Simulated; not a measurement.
# Monte Carlo simulation of the spins in VO₂

VO₂, orthorhombic, space group Pnnm (No. 58); a = 4.479 Å, b = 4.530 Å and c = 3.038 Å. Classical Heisenberg spins (576 of them), simulated by Monte Carlo with exchange couplings computed with PBEsol with a Hubbard term (U − J = 3.2 eV on V, a chosen value on which the result depends).

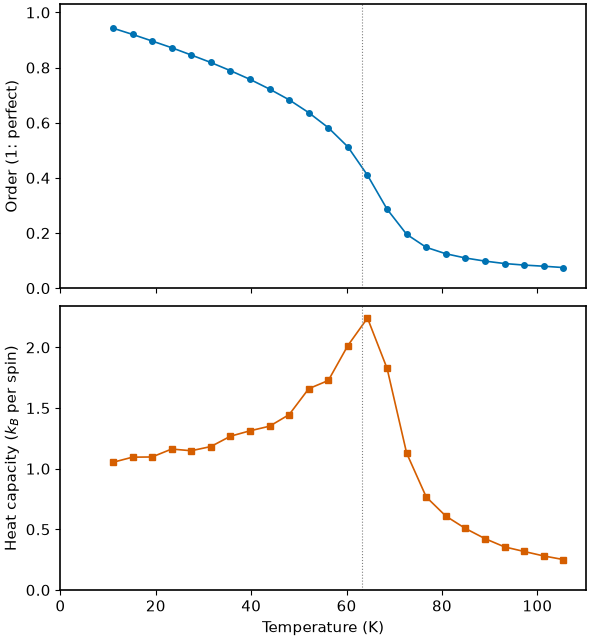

The heat capacity peaks near 63 K, where the ferromagnetic order breaks down; the grid of temperatures makes this uncertain by some 4 K. Mean-field theory with the same couplings puts the transition at 90 K, about 40 % higher, because it leaves out the fluctuations of neighbouring spins. Couplings and temperature belong to the order that was computed; the real material may order differently. Above the peak a little order remains because the simulated piece of crystal is finite, and the scatter of the points is statistical. Towards low temperature the heat capacity tends to one k_B per spin, not to zero: the spins are classical vectors.

Cost of the run (SCF, exchange couplings and bands, from a saved state, PBEsol+U, spin-polarised, VO2, 6 atoms, k-mesh 8×8×10, cutoff 420 eV): 26 min of wall time on 4 threads of Arm Neoverse V1, shared host. The earlier runs whose files it reads are not counted.
